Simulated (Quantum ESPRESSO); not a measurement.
# Infrared spectrum of BeSe from first principles

BeSe, cubic, space group F4̄3m (No. 216), a = 5.085 Å. The modes were computed with LDA in Quantum ESPRESSO, at the computed lattice constants. Each line is drawn with a width of 6 cm⁻¹, chosen for the plot; the lines are those of transverse modes, and the longitudinal ones of polar modes lie higher.

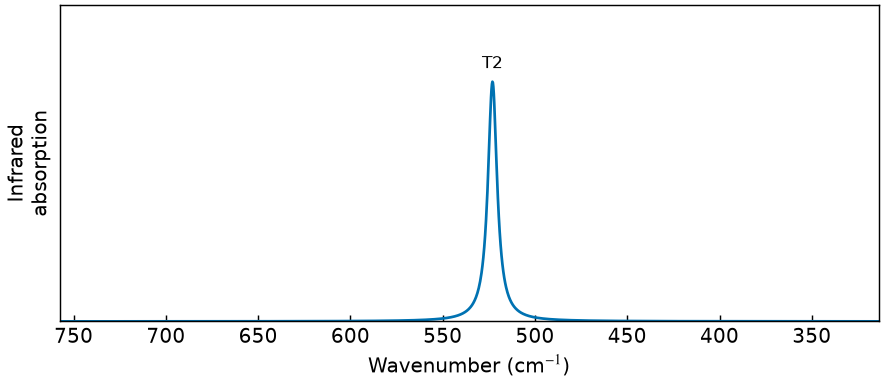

With two atoms in the primitive cell there are 3 optical modes. The two transverse ones lie at 523.0 cm⁻¹; the longitudinal one is lifted by its electric field.

Wall times in the study that this comes from, which may hold more runs than are used here (LDA, BeSe, 2 atoms, k-mesh 8×8×8, cutoff 45 Ry), on shared hosts:

| program | run | q-mesh | hardware | wall time |
| --- | --- | --- | --- | --- |
| Quantum ESPRESSO's pw.x | SCF | – | 4 MPI ranks of Arm Neoverse V2 | 3 s |
| Quantum ESPRESSO's ph.x | phonons by linear response | 4×4×4 | 4 MPI ranks of Arm Neoverse V2 | 16 min |
| Quantum ESPRESSO's dynmat.x | zone-centre modes, IR and Raman | – | 1 thread of Arm Neoverse V2 | 0.47 s |

Each time is that of one step. Some steps read the files of earlier runs, which need not all be listed here.

[This study's Quantum ESPRESSO runs used version 7.5.]
